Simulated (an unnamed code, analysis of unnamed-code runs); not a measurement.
# S_Si in Si (Fd-3m): charge-transition levels and formation energies

Aim: at which Fermi levels does S_Si in Si (Fd-3m) change its charge? The model is a cell of 64 host atoms with 1 Si taken out and 1 S put in.

Main program and level: unnamed code; place-levels on r2SCAN runs: charge-transition levels and formation energies with image-charge correction and potential alignment at the atomic sites.

**Measured values to reproduce.**

For Si, diamond cubic (unstructured n-type silicon wafer, reference for black silicon, 300 K), “Enhanced near-infrared absorber: two-step fabricated structured black silicon and its device application” (2018, pmc:6179974) gives, by absorptance spectroscopy with Tauc analysis: band gap (indirect optical gap from Tauc plot of Kubelka-Munk function) 1.12 eV [Extrapolated Tauc tangent of Kubelka-Munk function at room temperature; phonon-assisted …].

## Step 1: The structure

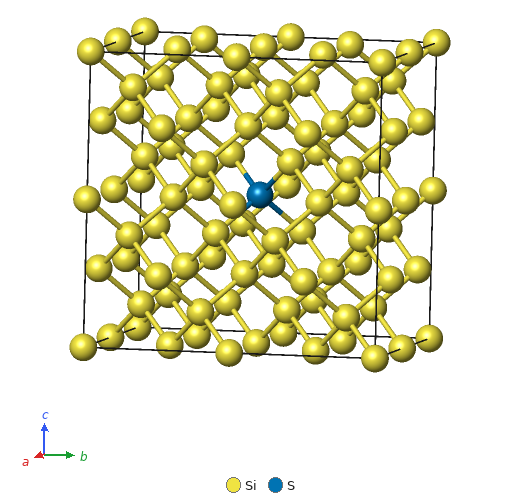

The cell as given, slightly off an axis (silicon yellow, sulfur blue). Bonds to atoms that aren't drawn are left out. Some periodic images of atoms are drawn too.

The cell holds 64 atoms: 63 Si and 1 S. Its edges and angles: a = 10.888 Å, b = 10.888 Å, c = 10.888 Å, α = 90.0°, β = 90.0°, γ = 90.0°. It derives from Si (space group Fd-3m). Nearest the centre at fractional (0.500, 0.500, 0.500): S57 at 0.00 Å, Si16 at 2.36 Å, Si38 at 2.36 Å, Si23 at 2.36 Å, Si61 at 2.36 Å, Si42 at 3.85 Å, Si28 at 3.85 Å, Si27 at 3.85 Å.

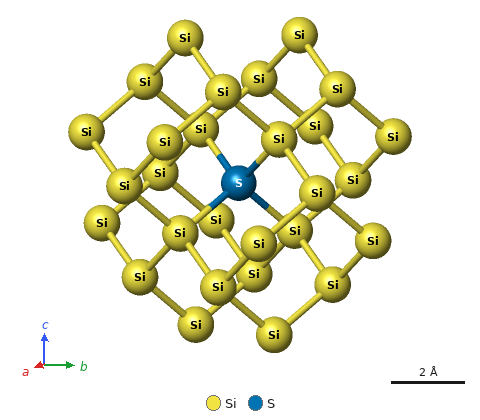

The atoms within 5 Å of the centre.

Known beforehand: the electronic dielectric constant, 13.23, and the static one, 13.23, computed on the host (DFPT, PBEsol, on the LDA cell), and a cell off the functional's own equilibrium shifts the ionic part.

The cell's shortest repeat is 10.9 Å.

## Step 2: Charge states

Levels follow from differences of total energies between charge states, each relaxed by itself.

Each atom starts 0.05 Å or so off its site in a random direction: a symmetric start keeps its symmetry, and would miss off-centre moves and Jahn–Teller distortions. Forces are taken at the zone centre alone. The cell holds 1 electron fewer than the neutral one, with a uniform background that keeps it neutral on the whole. The electron count is odd, so at least one spin is unpaired; this run locks the moment at 1 μB.

The sampling was tested on the host first: at the k-points planned (1x1x1 Gamma-centred) its energy lies 0.102 eV an atom from the dense-mesh value, so the final energies take a denser sampling.

One state's input; the others differ in charge, spin, start and seed, and in occupations where the table says so.

Input file qp1_M1.relax_smeared/input.yaml:

```yaml
crystal:
  lattice:
    - [10.88849286, 0.0, 0.0]
    - [0.0, 10.88849286, 0.0]
    - [0.0, 0.0, 10.88849286]
  atoms:
    - { symbol: Si, position: [0.0, 0.0, 0.0] }
    - { symbol: Si, position: [0.0, 0.25, 0.25] }
[... 9 atom lines left out ...]
    - { symbol: Si, position: [0.25, 0.25, 0.5] }
[... 3 atom lines left out ...]
    - { symbol: Si, position: [0.375, 0.375, 0.625] }
[... 2 atom lines left out ...]
    - { symbol: Si, position: [0.25, 0.5, 0.25] }
[... 3 atom lines left out ...]
    - { symbol: Si, position: [0.375, 0.625, 0.375] }
[... 3 atom lines left out ...]
    - { symbol: Si, position: [0.25, 0.5, 0.75] }
    - { symbol: Si, position: [0.25, 0.75, 0.5] }
[... 5 atom lines left out ...]
    - { symbol: Si, position: [0.5, 0.25, 0.25] }
[... 3 atom lines left out ...]
    - { symbol: Si, position: [0.625, 0.375, 0.375] }
[... 3 atom lines left out ...]
    - { symbol: Si, position: [0.5, 0.25, 0.75] }
[... 1 atom line left out ...]
    - { symbol: Si, position: [0.75, 0.25, 0.5] }
    - { symbol: Si, position: [0.625, 0.125, 0.625] }
    - { symbol: Si, position: [0.625, 0.375, 0.875] }
[... 3 atom lines left out ...]
    - { symbol: Si, position: [0.5, 0.75, 0.25] }
    - { symbol: Si, position: [0.75, 0.5, 0.25] }
[... 1 atom line left out ...]
    - { symbol: Si, position: [0.625, 0.625, 0.125] }
[... 3 atom lines left out ...]
    - { symbol: S, position: [0.5, 0.5, 0.5] }
    - { symbol: Si, position: [0.5, 0.75, 0.75] }
    - { symbol: Si, position: [0.75, 0.5, 0.75] }
    - { symbol: Si, position: [0.75, 0.75, 0.5] }
    - { symbol: Si, position: [0.625, 0.625, 0.625] }
[... 2 atom lines left out ...]
    - { symbol: Si, position: [0.875, 0.875, 0.625] }
  host:
    repeats: [2, 2, 2]
    atoms:
      - { symbol: Si, position: [0.0, 0.0, 0.0] }
      - { symbol: Si, position: [0.0, 0.5, 0.5] }
      # ... 6 more atoms of the perfect host
total_charge: 1
basis:
  ecutwfc: 500
  xc_grid: 2
hamiltonian:
  xc: r2scan
kpoints:
  mp_grid: { grid: [1, 1, 1] }
magnetization:
  spin_polarized: true
  initial_magnetization: 1
  spin_locking: { lock_magnetization: hard }
scf:
  occupations: { method: fermi_dirac, width: 0.01 }
  max_iter: 100
output:
  forces: true
  charged_corrections:
    epsilon: 13.23
    static_epsilon: 13.23
    defect_position: [0.5, 0.5, 0.5]
relax:
  f_tol: 0.01
  max_steps: 80
  random_displacement: { amplitude: 0.05, seed: 8199 }
checkpoint:
  write: "../qp1_M1.relax_smeared.run"
  compress: false
  write_wavefunctions: true
  write_every: 100000
```

Run with:

```bash
$ dft run input.yaml --threads 4 --pin off --max-ram 8478MiB --backend cpu --events-out ev --progress --plain --runs-dir out
```

Defect states can disperse in a cell of this size, so the energy is taken again at a 2×2×2 shifted mesh, on the relaxed structure.

The run of this state that the levels use, under r2SCAN:

Input file qp1_M1.point/input.yaml:

```yaml
crystal:
  checkpoint: "../qp1_M1.relax_smeared.run"
  host: checkpoint
total_charge: 1
basis:
  ecutwfc: 500
  xc_grid: 2
hamiltonian:
  xc: r2scan
kpoints:
  mp_grid: { grid: [2, 2, 2], shift: [0.5, 0.5, 0.5] }
magnetization:
  spin_polarized: true
  initial_magnetization: 1
  spin_locking: { lock_magnetization: hard }
scf:
  occupations: { method: fermi_dirac, width: 0.01 }
  max_iter: 100
output:
  forces: true
  eigenvalues: true
  charged_corrections:
    epsilon: 13.23
    static_epsilon: 13.23
    defect_position: [0.5, 0.5, 0.5]
  eigenstates: { localisation: true }
  populations: true
  efg: {}
  band_densities: [{ bands: [v1, v1] }, { bands: [c1, c1] }]
  write_density: true
  write_potential: true
  volumetric_format: npy
  elf: true
checkpoint:
  read: "../qp1_M1.relax_smeared.run"
  write: "../qp1_M1.point.run"
  compress: false
  write_wavefunctions: false
  write_every: 100000
```

Relaxations under r2SCAN at the zone centre alone; times on 4 threads of Arm Neoverse V1, shared host:

| charge | moment (μB) | occupations | outcome | steps | largest displacement against the far atoms (Å) | time |
| --- | --- | --- | --- | --- | --- | --- |
| 0 | 0 | fermi-dirac | converged | 5 | 0.13 | 55 s |
| +1 | 1 | fermi-dirac | converged | 4 | 0.11 | 2.2 min |
| −1 | 1 | fermi-dirac | converged | 8 | 0.24 | 3.8 min |
| 0 | 2 | fermi-dirac | converged | 7 | 0.28 | 3.4 min |

Single points under r2SCAN at a 2×2×2 shifted mesh; times on 4 threads of Arm Neoverse V1, shared host:

| charge | moment (μB) | occupations | outcome | time |
| --- | --- | --- | --- | --- |
| 0 | 0 | fermi-dirac | converged | 2 min |
| +1 | 1 | fermi-dirac | converged | 5.8 min |
| −1 | 1 | fermi-dirac | converged | 4.8 min |
| 0 | 2 | fermi-dirac | converged | 5.9 min |

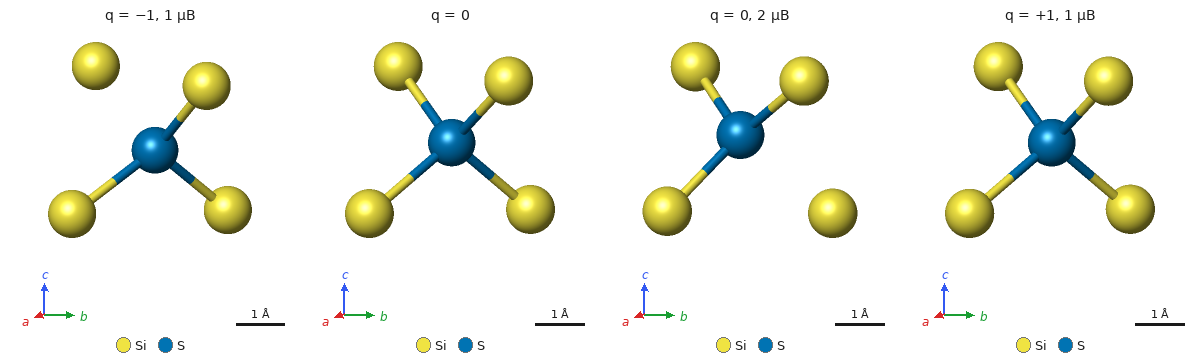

The structures near the centre after relaxation with r2SCAN, by charge. Bonds to atoms that aren't drawn are left out.

Distances (Å) from S57 to the nearest atoms after relaxation with r2SCAN:

| charge | moment (μB) | 1. | 2. | 3. | 4. | 5. | 6. |
| --- | --- | --- | --- | --- | --- | --- | --- |
| −1 | 1 | Si 2.39 | Si 2.39 | Si 2.40 | Si 2.79 | Si 3.70 | Si 3.70 |
| 0 | 0 | Si 2.49 | Si 2.49 | Si 2.49 | Si 2.49 | Si 3.85 | Si 3.85 |
| 0 | 2 | Si 2.35 | Si 2.35 | Si 2.35 | Si 2.88 | Si 3.65 | Si 3.65 |
| +1 | 1 | Si 2.47 | Si 2.47 | Si 2.47 | Si 2.47 | Si 3.85 | Si 3.85 |

## Step 3: Placing the levels, r2SCAN

A charged cell interacts with its images and the background, and its potential has another zero than the host's. place-levels removes the first by a point-charge model, screened by the static dielectric constant since the ions have relaxed around the charge, and the second by comparing potentials at atoms far from the defect.

The host is a run of the defect-free crystal in the same cutoffs, grids and k-points, so that basis and sampling errors cancel in part in the differences. The host is run in a cell of 8 atoms on a matching mesh. Its band edges are searched through the zone by a band path, so the gap is smaller than, or equal to, that on the mesh. Chemical potentials are energies per atom of Si (diamond) and S (S12 rings, Pnnm, not the stable S8 form), run with the same functional and cutoff.

Input file levels.point.yaml:

```yaml
host:
  run: host.point.run
states: [q0.point.run, qp1_M1.point.run, qm1_M1.point.run, q0_M2.point.run]
geometry_from:
  q0.point.run: q0.relax_smeared.run
  qp1_M1.point.run: qp1_M1.relax_smeared.run
  qm1_M1.point.run: qm1_M1.relax_smeared.run
  q0_M2.point.run: q0_M2.relax_smeared.run
chemical_potentials:
  Si:
    energy: -639.066011
    dataset: "<sha256 of the dataset>"
  S:
    energy: -905.805179
    dataset: "<sha256 of the dataset>"
epsilon: 13.23
static_epsilon: 13.23
vertical:
  - { from: qp1_M1.point.run, to: qp1_M1.point_neutral.run }
  - { from: qm1_M1.point.run, to: qm1_M1.point_neutral.run }
```

Run with:

```bash
$ dft place-levels levels.point.yaml -- --threads 4 --pin off --max-ram 8478MiB
```

Numbers of over 12 decimals in the logs are rounded to 6 here.

What it wrote:

```text
[... repeated set-up lines and file paths are left out, and long positions are rounded to six places ...]
(+1/0) 0.568 eV above the valence edge, 0.202 eV under the conduction edge
(0/-1) 0.869 eV above the valence edge (+1.179 eV without the band-filling correction), in the conduction band
formation energy of charge +1: +0.830 eV with the Fermi level at the valence edge
formation energy of charge 0: +1.398 eV with the Fermi level at the valence edge
formation energy of charge -1: +2.267 eV with the Fermi level at the valence edge
vertical +1 to 0: no energy, since no alignment is typed
  the change from vertical[0].from (qp1_M1.point.run) to vertical[0].to (qp1_M1.point_neutral.run): by its spins about the atoms it stands at 0.500 0.500 0.500, with an rms radius of about 4.2 Å (2.4 2.4 2.4 Å across the planes of the cell's vectors); [...]
vertical -1 to 0: no energy, since no alignment is typed
  the change from vertical[1].from (qm1_M1.point.run) to vertical[1].to (qm1_M1.point_neutral.run): by its spins about the atoms it stands at 0.397 0.397 0.602, with an rms radius of about 4.3 Å (2.5 2.5 2.5 Å across the planes of the cell's vectors); [...]
  edges by r2scan, gap 0.770 eV; the host is sampled to repeats of 30.80 Å
  the defect's cells are sampled to repeats of 30.80 Å, like sampling
  charge +1: -41172.1837 eV with its correction of +0.148 eV, at epsilon 13.23, aligned at sites: +0.0059 eV, mean over 35 atomic sites at or beyond 5.44 Å from the defect at [0.5000, 0.5000, 0.5000], with +0.000000 for the charge's moments and without [...]
  charge 0: +0.000 eV for its dipole among its images, +0.000 omitted
  charge -1: -41158.2835 eV with its correction of +0.082 eV, at epsilon 13.23, aligned at sites: +0.0596 eV, mean over 35 atomic sites at or beyond 5.44 Å from the defect at [0.5000, 0.5000, 0.5000], with +0.000000 for the charge's moments and without [...]
  charge 0: states[3] (q0_M2.point.run) stands 0.281 eV higher, with a moment of 2.00 μB against 0.00
  of states[1] (qp1_M1.point.run): how wide its charge is, is not read beside other atoms or cores, and a band state would take no correction. [...]
  of states[2] (qm1_M1.point.run): it parts from the run at its places by a charge that spreads by about 2.5 Å along one vector (1.9 Å or more is wide), by the spins about the atoms, where the cell does not tell a trapped carrier from a band state. [...]
  of states[3] (q0_M2.point.run): its moments are held at its close (magnetization.spin_locking), by a field of 0.067 eV a Bohr magneton, and its energy and levels are of the state that this holds: a run that lets them go can end lower; [...]
  of vertical[0].from (qp1_M1.point.run): stability_check_not_made; [...]
  of vertical[1].from (qm1_M1.point.run): stability_check_not_made; [...]
```

It took 0.48 s on 4 threads of Arm Neoverse V1, shared host.

Levels between the charges placed, in eV above the valence top:

|  | gap (eV) | (+1/0) | (0/−1) |
| --- | --- | --- | --- |
| r2SCAN | 0.77 | 0.57 | 0.87 |

Corrections by state:

| charge | moment (μB) | image terms and alignment (eV) | band filling (eV) | ε used | over the lowest of its charge, as the program ranks them, band filling apart (eV) |
| --- | --- | --- | --- | --- | --- |
| +1 | 1.0 | 0.148 | - | 13.23 | 0.000 |
| 0 | 0.0 | 0.000 | - | - | 0.000 |
| −1 | 1.0 | 0.082 | -0.310 | 13.23 | 0.000 |
| 0 | 2.0 | 0.000 | - | - | 0.281 |

The charged structures listed were also run neutral, and place-levels reads from each pair, by the potential or the spins, how wide the charge is by which they differ; that can be the carrier of either run.

| charge | rms radius (Å) | spread where it is widest against the cell (Å) | wide from (Å) | reading |
| --- | --- | --- | --- | --- |
| +1 | 4.2 | 2.42 | 1.89 | wide |
| −1 | 4.3 | 2.49 | 1.89 | wide |

The neutral runs of these pairs need not share the spin of the lowest neutral state, and very wide values only mean spread over the cell.

From the program's caveats on the states, each cut to its opening words:

- charge +1 (1 μB): how wide its charge is, is not read beside other atoms or cores, and a band state would take no correction
- charge +1 (1 μB), −1 (1 μB), 0 (2 μB): flagged: stability check not made
- charge −1 (1 μB): it parts from the run at its places by a charge that spreads by about 2.5 Å along one vector (1.9 Å or more is wide), by the spins about the atoms, where the [...]
- charge −1 (1 μB): a band-filling correction moves a carrier to the host's band edge, which changes its energy by -0.310 eV
- charge 0 (2 μB): its moments are held at its close (magnetization.spin_locking), by a field of 0.067 eV a Bohr magneton, and its energy and levels are of the state that this [...]

Chemical potentials of the elements' reference phases, run alike. Formation energy by charge state (elemental references; gap 0.77 eV):

| charge | at valence top (eV) | at conduction bottom (eV) | correction included (eV) |
| --- | --- | --- | --- |
| +1 | 0.83 | 1.60 | 0.15 |
| 0 | 1.40 | 1.40 | 0.00 |
| −1 | 2.27 | 1.50 | -0.23 |

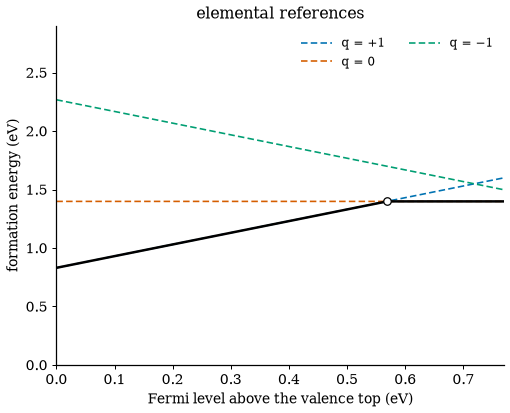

Formation energy against Fermi level; the thick line follows the lowest charge state and circles mark the transition levels.

## Step 4: Results

* gap of the host: 0.77 eV (r2SCAN)
* level (plus 1/0): 0.57 eV above the valence top
* level (0/minus 1): 0.87 eV above the valence top, past the conduction bottom (1.18 eV above the valence top without the band-filling term)
* lowest of the charges placed, just above the valence top (0.02 eV): +1
* lowest of the charges placed, just below the conduction bottom (0.02 eV): 0
* lowest formation energy at mid-gap of the charges run, elemental references: 1.22 eV

**Reading.** Of the charges placed (−1, 0 and +1), the lowest changes at 0.57 eV (+1/0) above the valence top, in a gap of 0.77 eV. Charges above +1 were not placed, so these runs say nothing of levels that involve them. States placed: +1 at 1 μB; 0 at 0 μB and 2 μB; −1 at 1 μB. Other spin states or structures, where not listed, weren't placed. The program finds carriers beyond a band edge of the host and adds a band-filling term at charge −1 (-0.31 eV); steps to such a charge show no bound level, and a defect level inside a band would be read the same way. S is taken at its element; compounds, which aren't counted here, bound the chemical potentials and would shift these formation energies. Keep in mind: r2SCAN makes the gap too small and tends to spread out bound carriers; force components of up to 0.16 eV/Å remain in a run at the final settings.

Calculation against experiment:

| quantity | measured | r2SCAN |
| --- | --- | --- |
| band gap (least gap of the host) (eV) | 1.12 | 0.77 (-0.35 eV) |

Measured values from pmc:6179974 (2018).

Verdict: The band gap is off by -0.35 eV: fair agreement. Local and semilocal functionals usually give gaps below the measured ones. An optical gap can lie under the band gap by the exciton's binding. Zero-point and thermal motion shift the measured gap.

[Logs are printed without paths, hosts, clocks, repeated set-up lines and the standing remarks that a program may print on its own settings, such as how far it seeks lower states.]

[Hosts, paths, dates, database ids (printed as entryN), source tags and the programs' standing remarks are cut or masked in the printed files.]

[Where a table of states has a column of steps, it counts the stored structures, which are thinned; the runs took as many ionic steps or more.]

[A defect's name tells the site on which it was built; relaxed atoms can leave that site.]

[For some hosts the program warned that the k-mesh of the response run may be too coarse for force constants and the static dielectric constant; such warnings are not shown here.]
